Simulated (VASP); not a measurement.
# Gap, carriers and strain in BaC2, part 7 of 10

Wanted: where the band edges of BaC2 lie, how heavy the carriers are and how strain moves the gap. The start is a computed cell from the Materials Project.

VASP 6.6.1, plane waves and PAW; the level of theory is named at each step.

So far, least gap on mesh and path (eV): step 3 (bands on a dense mesh, LDA) 1.47; step 5 (bands with spin-orbit coupling, LDA, spin-orbit coupling) 1.46; step 8 (bands on the mesh of the strain series, LDA) 1.47; step 10 (bands of the strained cell, strain hydrostatic -0.5 %, LDA) 1.42.

**12. Bands of the strained cell, strain hydrostatic 0.5 %**

Level of this step: LDA; plane waves and PAW (Ba_sv, C) (VASP).

File INCAR:

```
SYSTEM = BaC2
PREC = Accurate
ENCUT = 520
EDIFF = 1E-06
NELM = 100
ISMEAR = 0
SIGMA = 0.02
LREAL = .FALSE.
ALGO = Normal
GGA = CA
NBANDS = 22
LORBIT = 11
LWAVE = .FALSE.
LCHARG = .FALSE.
KPAR = 4
ISIF = 2
```

File POSCAR:

```
BaC2
1.0
   -2.2145386050      2.2145386050      3.6526654650
    2.2145386050     -2.2145386050      3.6526654650
    2.2145386050      2.2145386050     -3.6526654650
Ba C
1 2
Direct
    0.0000000000      0.0000000000      0.0000000000
    0.5861320285      0.5861320285      0.0000000000
    0.4138679715      0.4138679715      0.0000000000
```

File KPOINTS:

```
Automatic mesh
0
Gamma
10 10 10
0 0 0
```

File KPOINTS_OPT:

```
Line mode
16
Line-mode
Reciprocal
  0.00000000   0.00000000   0.00000000 GAMMA
  0.00000000   0.00000000   0.50000000 X

  0.00000000   0.00000000   0.50000000 X
 -0.18378782   0.18378782   0.50000000 Y

 -0.18378782   0.18378782   0.50000000 Y
 -0.34189391   0.34189391   0.34189391 S

 -0.34189391   0.34189391   0.34189391 S
  0.00000000   0.00000000   0.00000000 GAMMA

  0.00000000   0.00000000   0.00000000 GAMMA
  0.50000000   0.50000000  -0.50000000 Z

  0.50000000   0.50000000  -0.50000000 Z
  0.34189391   0.65810609  -0.34189391 S1

  0.34189391   0.65810609  -0.34189391 S1
  0.00000000   0.50000000   0.00000000 N

  0.00000000   0.50000000   0.00000000 N
  0.25000000   0.25000000   0.25000000 P

  0.25000000   0.25000000   0.25000000 P
  0.50000000   0.50000000  -0.18378782 Y1

  0.50000000   0.50000000  -0.18378782 Y1
  0.50000000   0.50000000  -0.50000000 Z

  0.00000000   0.00000000   0.50000000 X
  0.25000000   0.25000000   0.25000000 P
```

PAW data sets: Ba_sv and C (LDA family, release 64).

Launch:

```sh
$ mpirun -np 4 vasp_std
```

The program printed:

```text
[... set-up lines as in an earlier step ...]
 entering main loop
       N       E                     dE             d eps       ncg     rms          rms(c)
DAV:   1     0.696094990973E+02    0.69609E+02   -0.78991E+03  4488   0.718E+02
DAV:   2    -0.200970903081E+02   -0.89707E+02   -0.82946E+02  5768   0.153E+02
DAV:   3    -0.251682535051E+02   -0.50712E+01   -0.50273E+01  5932   0.327E+01
DAV:   4    -0.252597405901E+02   -0.91487E-01   -0.91449E-01  5892   0.428E+00
[...]
DAV:  13    -0.217208271228E+02    0.96080E-07   -0.11414E-05  5328   0.151E-02    0.857E-03
DAV:  14    -0.217208259772E+02    0.11456E-05   -0.39648E-06  5124   0.105E-02    0.497E-03
DAV:  15    -0.217208258305E+02    0.14673E-06   -0.39918E-07  2838   0.330E-03
   1 F= -.21720826E+02 E0= -.21720826E+02  d E =-.249238E-35
 Start KPOINTS_OPT (optional k-point list driver)
k-point batch [1-102\176]
       N       E                     dE             ncg
DAV:   1    -0.656105934362E+04   -0.50035E+05     4488
DAV:   2    -0.152306427461E+05   -0.86696E+04     5742
DAV:   3    -0.157243116772E+05   -0.49367E+03     6066
DAV:   4    -0.157327713013E+05   -0.84596E+01     5916
DAV:   5    -0.157329164245E+05   -0.14512E+00     5712
DAV:   6    -0.157329203832E+05   -0.39586E-02     5894
DAV:   7    -0.157329205064E+05   -0.12323E-03     5328
DAV:   8    -0.157329205104E+05   -0.40725E-05     4036
DAV:   9    -0.157329205106E+05   -0.17803E-06     3766
k-point batch [103-176\176]
       N       E                     dE             ncg
DAV:   1     0.867252184098E+04   -0.45474E+05     3256
DAV:   2     0.260965352516E+04   -0.60629E+04     4298
DAV:   3     0.226492197884E+04   -0.34473E+03     4266
DAV:   4     0.225933657636E+04   -0.55854E+01     4272
DAV:   5     0.225922367241E+04   -0.11290E+00     4094
DAV:   6     0.225922053323E+04   -0.31392E-02     4318
DAV:   7     0.225922044200E+04   -0.91233E-04     3808
DAV:   8     0.225922043924E+04   -0.27628E-05     2860
DAV:   9     0.225922043909E+04   -0.15220E-06     2666
```

Elapsed: 73 s, on 4 MPI ranks of Intel Xeon Platinum 8259CL at 2.50GHz (Skylake/Cascade Lake), shared host; peak memory 1.4 GiB.

From OUTCAR (step 12):

```text
  Total       -1.5995129     -1.5995129     -1.7325656      0.0000000     -0.0000000     -0.0000000
  in kB      -35.7653056    -35.7653056    -38.7403792      0.0000000     -0.0000000     -0.0000000
  external PRESSURE =     -36.7569968 kB  Pullay stress =       0.0000000 kB

 POSITION                                       TOTAL-FORCE (eV/Angst)
 -----------------------------------------------------------------------------------
      0.00000      0.00000      0.00000         0.000000      0.000000      0.000000
      0.00000      0.00000      4.28189        -0.000000     -0.000000     -0.000305
      0.00000      0.00000      3.02344         0.000000      0.000000      0.000305
 -----------------------------------------------------------------------------------
    total drift:                               -0.000000     -0.000000     -0.000000

  FREE ENERGIE OF THE ION-ELECTRON SYSTEM (eV)
  ---------------------------------------------------
  free  energy   TOTEN  =       -21.7208258305 eV

  energy  without entropy=      -21.7208258305  energy(sigma->0) =      -21.72082583

[... 2 parts as in an earlier step ...]

[... 1 further part left out ...]
[key lines of the parts left out:]
E-fermi :   0.1943
```

Electronic bands along the path, in eV, zero at the valence-band top; v1 is the highest filled band, c1 the lowest empty one:

```tsv
point	v4	v3	v2	v1	c1	c2	c3	c4
Γ	-2.32	-1.68	-0.85	-0.85	3.21	3.21	3.67	4.61
X	-2.47	-1.23	-0.90	-0.69	1.52	5.47	6.26	7.71
Y	-2.66	-1.58	-1.23	-0.45	2.75	5.43	5.72	6.73
S	-2.78	-1.77	-1.44	-0.35	4.19	4.92	5.89	6.74
Γ	-2.32	-1.68	-0.85	-0.85	3.21	3.21	3.67	4.61
Z	-2.80	-0.99	-0.99	-0.21	2.62	5.72	6.40	6.42
S1	-2.78	-1.77	-1.44	-0.35	4.19	4.92	5.89	6.74
N	-3.26	-1.95	-1.62	0.00	4.71	5.16	5.70	5.90
P	-2.96	-1.14	-1.14	-0.02	3.03	3.03	6.54	7.52
Y1	-2.66	-1.58	-1.23	-0.45	2.75	5.43	5.72	6.73
Z	-2.80	-0.99	-0.99	-0.21	2.62	5.72	6.40	6.42
jump to X	-2.47	-1.23	-0.90	-0.69	1.52	5.47	6.26	7.71
P	-2.96	-1.14	-1.14	-0.02	3.03	3.03	6.54	7.52
```

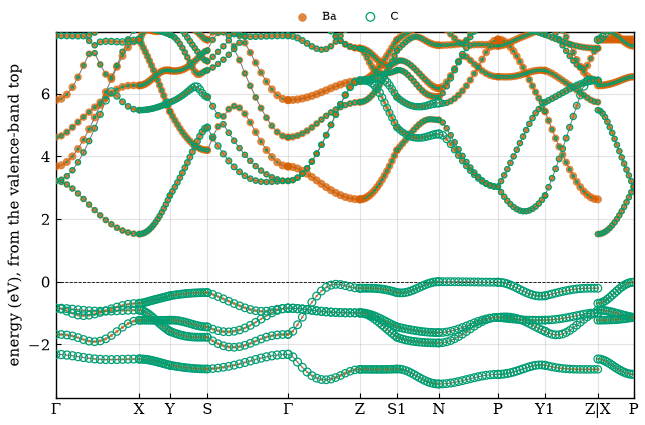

Electronic bands along the path; dots are coloured as in the legend, and their area grows with the weight.

For the least gap on mesh and path, step 8 gave 1.47 eV; this run, with strain hydrostatic 0.5 %, gives 1.52 eV.

**13. Strained cell, atoms relaxed, strain along x -0.5 %**

INCAR, as its differences from that of step 12:

```diff
@@ -10,3 +10,3 @@
 GGA = CA
-NBANDS = 22
+NBANDS = 15
 LORBIT = 11
@@ -15,2 +15,5 @@
 KPAR = 4
+IBRION = 2
+NSW = 30
 ISIF = 2
+EDIFFG = -0.003
```

File POSCAR:

```
BaC2
1.0
   -2.1925033950      2.2035210000      3.6344930000
    2.1925033950     -2.2035210000      3.6344930000
    2.1925033950      2.2035210000     -3.6344930000
Ba C
1 2
Direct
    0.0000000000      0.0000000000      0.0000000000
    0.5865157192      0.5865157192      0.0000000000
    0.4134842808      0.4134842808      0.0000000000
```

KPOINTS is that of step 12.

Launch:

```sh
$ mpirun -np 4 vasp_std
```

The program printed:

```text
[... set-up lines as in an earlier step ...]
 entering main loop
       N       E                     dE             d eps       ncg     rms          rms(c)
DAV:   1     0.818890157420E+02    0.81889E+02   -0.82262E+03  5130   0.106E+03
DAV:   2    -0.195928344418E+02   -0.10148E+03   -0.95854E+02  7156   0.194E+02
DAV:   3    -0.251516320950E+02   -0.55588E+01   -0.55402E+01  6783   0.480E+01
DAV:   4    -0.252689902305E+02   -0.11736E+00   -0.11732E+00  7676   0.676E+00
[...]
DAV:  11    -0.217498710690E+02   -0.26565E-04   -0.22530E-04  6963   0.102E-01    0.156E-02
DAV:  12    -0.217498712471E+02   -0.17804E-06   -0.24743E-05  6561   0.335E-02    0.146E-02
DAV:  13    -0.217498705386E+02    0.70847E-06   -0.64830E-06  6806   0.162E-02
   1 F= -.21749871E+02 E0= -.21749871E+02  d E =-.217499E+02
[...]
N       E                     dE             d eps       ncg     rms          rms(c)
DAV:   1    -0.217498601207E+02    0.11126E-04   -0.10694E-03  5277   0.209E-01    0.148E-02
DAV:   2    -0.217498538311E+02    0.62896E-05   -0.15252E-05  7125   0.267E-02    0.717E-03
DAV:   3    -0.217498530920E+02    0.73914E-06   -0.52014E-06  6180   0.137E-02
   2 F= -.21749853E+02 E0= -.21749853E+02  d E =0.174466E-04
 trial-energy change:    0.000017  1 .order    0.000018   -0.000007    0.000043
 step:   0.1319(harm=  0.1319)  dis= 0.00005  next Energy=   -21.749871 (dE=-0.429E-06)
[...]
N       E                     dE             d eps       ncg     rms          rms(c)
DAV:   1    -0.217498753428E+02   -0.21512E-04   -0.78305E-04  5235   0.179E-01    0.118E-02
DAV:   2    -0.217498714268E+02    0.39159E-05   -0.10249E-05  7055   0.215E-02    0.516E-03
DAV:   3    -0.217498710204E+02    0.40644E-06   -0.32202E-06  6075   0.105E-02
   3 F= -.21749871E+02 E0= -.21749871E+02  d E =-.481796E-06
[...]
reached required accuracy - stopping structural energy minimisation
```

It took 61 s on 4 MPI ranks; peak memory 1.2 GiB; 3.3 min of CPU time.

From OUTCAR (step 13):

```text
  Total       -1.2409870     -1.3352087     -1.3696604      0.0000000      0.0000000      0.0000000
  in kB      -28.3084786    -30.4577929    -31.2436811      0.0000000      0.0000000      0.0000000
  external PRESSURE =     -30.0033175 kB  Pullay stress =       0.0000000 kB

 POSITION                                       TOTAL-FORCE (eV/Angst)
 -----------------------------------------------------------------------------------
      0.00000     -0.00000      0.00000         0.000000     -0.000000      0.000000
      0.00000      0.00000      4.26332        -0.000000      0.000000     -0.001481
      0.00000      0.00000      3.00566         0.000000     -0.000000      0.001481
 -----------------------------------------------------------------------------------
    total drift:                               -0.000000      0.000000      0.000000

  FREE ENERGIE OF THE ION-ELECTRON SYSTEM (eV)
  ---------------------------------------------------
  free  energy   TOTEN  =       -21.7498710204 eV

  energy  without entropy=      -21.7498710204  energy(sigma->0) =      -21.74987102

[... 1 part as in an earlier step ...]

[... 3 further parts left out ...]
[key lines of the parts left out:]
E-fermi :   0.2875
```

The run keeps the 8 symmetry operations of its start, so it cannot find a distortion of lower symmetry.

Hardly anything moved in the relaxation; the energy changed by under 0.2 meV an atom.

**14. Bands of the strained cell, strain along x -0.5 %**

INCAR, as its differences from that of step 13:

```diff
@@ -10,3 +10,3 @@
 GGA = CA
-NBANDS = 15
+NBANDS = 22
 LORBIT = 11
@@ -15,5 +15,2 @@
 KPAR = 4
-IBRION = 2
-NSW = 30
 ISIF = 2
-EDIFFG = -0.003
```

File POSCAR:

```
BaC2
1.0
   -2.1925033950      2.2035210000      3.6344930000
    2.1925033950     -2.2035210000      3.6344930000
    2.1925033950      2.2035210000     -3.6344930000
Ba C
1 2
Direct
    0.0000000000      0.0000000000      0.0000000000
    0.5865085312      0.5865085312      0.0000000000
    0.4134914688      0.4134914688      0.0000000000
```

KPOINTS is that of step 13.

File KPOINTS_OPT:

```
Line mode
16
Line-mode
Reciprocal
  0.00000000   0.00000000   0.00000000 GAMMA
 -0.34097727   0.34097727   0.34097727 X

 -0.34097727   0.34097727   0.34097727 X
 -0.18287117   0.18287117   0.49908336 L

 -0.18287117   0.18287117   0.49908336 L
  0.00000000   0.00000000   0.50000000 T

  0.00000000   0.00000000   0.50000000 T
  0.25000000   0.25000000   0.25000000 W

  0.25000000   0.25000000   0.25000000 W
  0.00000000   0.50000000   0.00000000 R

  0.00000000   0.50000000   0.00000000 R
  0.34097727   0.65902273  -0.34097727 X1

  0.34097727   0.65902273  -0.34097727 X1
  0.50000000   0.50000000  -0.50000000 Z

  0.50000000   0.50000000  -0.50000000 Z
  0.00000000   0.00000000   0.00000000 GAMMA

  0.00000000   0.00000000   0.00000000 GAMMA
  0.34189391  -0.34189391   0.34189391 Y

  0.34189391  -0.34189391   0.34189391 Y
  0.50000000   0.00000000   0.00000000 S

  0.50000000   0.00000000   0.00000000 S
  0.25000000   0.25000000   0.25000000 W

  0.18287117  -0.18287117   0.50091664 L1
  0.34189391  -0.34189391   0.34189391 Y

  0.65810609   0.34189391  -0.34189391 Y1
  0.50000000   0.50000000  -0.50000000 Z
```

Launch:

```sh
$ mpirun -np 4 vasp_std
```

The program printed:

```text
[... set-up lines as in an earlier step ...]
 entering main loop
       N       E                     dE             d eps       ncg     rms          rms(c)
DAV:   1     0.690191018934E+02    0.69019E+02   -0.77753E+03  7524   0.718E+02
DAV:   2    -0.202004853209E+02   -0.89220E+02   -0.82855E+02  9634   0.153E+02
DAV:   3    -0.251880072326E+02   -0.49875E+01   -0.49463E+01  9950   0.325E+01
DAV:   4    -0.252703133868E+02   -0.82306E-01   -0.82276E-01  9736   0.415E+00
[...]
DAV:  13    -0.217498721911E+02    0.37841E-06   -0.10557E-05  9068   0.147E-02    0.801E-03
DAV:  14    -0.217498711479E+02    0.10432E-05   -0.35901E-06  8610   0.998E-03    0.486E-03
DAV:  15    -0.217498710169E+02    0.13095E-06   -0.37049E-07  4788   0.319E-03
   1 F= -.21749871E+02 E0= -.21749871E+02  d E =-.140003E-45
 Start KPOINTS_OPT (optional k-point list driver)
k-point batch [1-171\208]
       N       E                     dE             ncg
DAV:   1    -0.110255174117E+05   -0.91158E+05     7524
DAV:   2    -0.253336325377E+05   -0.14308E+05     9866
DAV:   3    -0.261022610295E+05   -0.76863E+03    10006
DAV:   4    -0.261149892793E+05   -0.12728E+02     9900
DAV:   5    -0.261152097251E+05   -0.22045E+00     9540
DAV:   6    -0.261152157379E+05   -0.60128E-02     9850
DAV:   7    -0.261152159148E+05   -0.17687E-03     8652
DAV:   8    -0.261152159203E+05   -0.55338E-05     6752
DAV:   9    -0.261152159206E+05   -0.28287E-06     6406
k-point batch [172-208\208]
       N       E                     dE             ncg
DAV:   1     0.609806393209E+05   -0.22249E+05     1628
DAV:   2     0.577876784147E+05   -0.31930E+04     2078
DAV:   3     0.576084548758E+05   -0.17922E+03     2240
DAV:   4     0.576059007648E+05   -0.25541E+01     2060
DAV:   5     0.576058480341E+05   -0.52731E-01     2086
DAV:   6     0.576058465081E+05   -0.15260E-02     2094
DAV:   7     0.576058464614E+05   -0.46712E-04     2008
DAV:   8     0.576058464598E+05   -0.15338E-05     1434
DAV:   9     0.576058464598E+05   -0.55326E-07     1356
```

Wall time 87 s (4 MPI ranks); peak memory 1.9 GiB.

From OUTCAR (step 14):

```text
  Total       -1.2405015     -1.3347213     -1.3709487      0.0000000      0.0000000      0.0000000
  in kB      -28.2974039    -30.4466756    -31.2730677      0.0000000      0.0000000      0.0000000
  external PRESSURE =     -30.0057157 kB  Pullay stress =       0.0000000 kB

 POSITION                                       TOTAL-FORCE (eV/Angst)
 -----------------------------------------------------------------------------------
      0.00000      0.00000      0.00000        -0.000000     -0.000000     -0.000000
      0.00000      0.00000      4.26332         0.000000      0.000000     -0.001237
      0.00000      0.00000      3.00566         0.000000     -0.000000      0.001237
 -----------------------------------------------------------------------------------
    total drift:                                0.000000      0.000000     -0.000000

  FREE ENERGIE OF THE ION-ELECTRON SYSTEM (eV)
  ---------------------------------------------------
  free  energy   TOTEN  =       -21.7498710169 eV

  energy  without entropy=      -21.7498710169  energy(sigma->0) =      -21.74987102

[... 1 part as in an earlier step ...]

[... 2 further parts left out ...]
[key lines of the parts left out:]
E-fermi :   0.3181
```

The run ends at a pressure of -3.00 GPa, with forces up to 0.0012 eV/Å.

**15. Strained cell, atoms relaxed, strain along x 0.5 %**

INCAR, as its differences from that of step 14:

```diff
@@ -10,3 +10,3 @@
 GGA = CA
-NBANDS = 22
+NBANDS = 15
 LORBIT = 11
@@ -15,2 +15,5 @@
 KPAR = 4
+IBRION = 2
+NSW = 30
 ISIF = 2
+EDIFFG = -0.003
```

File POSCAR:

```
BaC2
1.0
   -2.2145386050      2.2035210000      3.6344930000
    2.2145386050     -2.2035210000      3.6344930000
    2.2145386050      2.2035210000     -3.6344930000
Ba C
1 2
Direct
    0.0000000000      0.0000000000      0.0000000000
    0.5865157192      0.5865157192      0.0000000000
    0.4134842808      0.4134842808      0.0000000000
```

KPOINTS is that of step 14.

Launch:

```sh
$ mpirun -np 4 vasp_std
```

The program printed:

```text
[... set-up lines as in an earlier step ...]
 entering main loop
       N       E                     dE             d eps       ncg     rms          rms(c)
DAV:   1     0.810441344533E+02    0.81044E+02   -0.82127E+03  5130   0.105E+03
DAV:   2    -0.195319495803E+02   -0.10058E+03   -0.94303E+02  7098   0.191E+02
DAV:   3    -0.251584121093E+02   -0.56265E+01   -0.56082E+01  6944   0.482E+01
DAV:   4    -0.252703470379E+02   -0.11193E+00   -0.11190E+00  7393   0.661E+00
[...]
DAV:  11    -0.217361523030E+02   -0.23352E-04   -0.24055E-04  6919   0.106E-01    0.145E-02
DAV:  12    -0.217361526281E+02   -0.32504E-06   -0.25758E-05  6504   0.339E-02    0.143E-02
DAV:  13    -0.217361521016E+02    0.52646E-06   -0.57367E-06  6849   0.153E-02
   1 F= -.21736152E+02 E0= -.21736152E+02  d E =-.217362E+02
[...]
N       E                     dE             d eps       ncg     rms          rms(c)
DAV:   1    -0.217361240482E+02    0.28580E-04   -0.25765E-03  5256   0.324E-01    0.237E-02
DAV:   2    -0.217361099553E+02    0.14093E-04   -0.37189E-05  7069   0.412E-02    0.102E-02
DAV:   3    -0.217361084939E+02    0.14614E-05   -0.11355E-05  6285   0.200E-02    0.355E-03
DAV:   4    -0.217361084604E+02    0.33458E-07   -0.15652E-06  5745   0.716E-03
   2 F= -.21736108E+02 E0= -.21736108E+02  d E =0.436412E-04
 trial-energy change:    0.000044  1 .order    0.000043   -0.000016    0.000101
 step:   0.1363(harm=  0.1363)  dis= 0.00008  next Energy=   -21.736153 (dE=-0.109E-05)
[...]
N       E                     dE             d eps       ncg     rms          rms(c)
DAV:   1    -0.217361657477E+02   -0.57254E-04   -0.19640E-03  5221   0.282E-01    0.203E-02
DAV:   2    -0.217361544159E+02    0.11332E-04   -0.28820E-05  6929   0.363E-02    0.911E-03
DAV:   3    -0.217361531731E+02    0.12427E-05   -0.93975E-06  6474   0.181E-02    0.315E-03
DAV:   4    -0.217361531252E+02    0.47889E-07   -0.12919E-06  4537   0.662E-03
   3 F= -.21736153E+02 E0= -.21736153E+02  d E =-.102362E-05
[...]
reached required accuracy - stopping structural energy minimisation
```

Elapsed: 59 s, on 4 MPI ranks; peak memory 1.2 GiB.

From OUTCAR (step 15):

```text
  Total       -1.5242864     -1.4296472     -1.4328719      0.0000000      0.0000000      0.0000000
  in kB      -34.4249161    -32.2875570    -32.3603845      0.0000000      0.0000000      0.0000000
  external PRESSURE =     -33.0242859 kB  Pullay stress =       0.0000000 kB

 POSITION                                       TOTAL-FORCE (eV/Angst)
 -----------------------------------------------------------------------------------
      0.00000      0.00000     -0.00000        -0.000000     -0.000000      0.000000
      0.00000      0.00000      4.26346         0.000000      0.000000     -0.001664
      0.00000      0.00000      3.00553        -0.000000     -0.000000      0.001664
 -----------------------------------------------------------------------------------
    total drift:                                0.000000      0.000000     -0.000000

  FREE ENERGIE OF THE ION-ELECTRON SYSTEM (eV)
  ---------------------------------------------------
  free  energy   TOTEN  =       -21.7361531252 eV

  energy  without entropy=      -21.7361531252  energy(sigma->0) =      -21.73615313

[... 2 parts as in an earlier step ...]

[... 2 further parts left out ...]
[key lines of the parts left out:]
E-fermi :   0.1864
```

Hardly anything moved in the relaxation; the energy changed by under 0.2 meV an atom.

(Continued in part 8 of 10.)

[Lines on the potential files, build, host, timing and source positions are cut from VASP's logs without a mark.]

[Logs are printed without paths, hosts, clocks, repeated set-up lines and the standing remarks that a program may print on its own settings, such as how far it seeks lower states.]

[Hosts, paths, dates, database ids (printed as entryN), source tags and the programs' standing remarks are cut or masked in the printed files.]

[In band tables of VASP the shares of atoms and orbitals are scaled to a sum of 1 inside the atoms' spheres.]
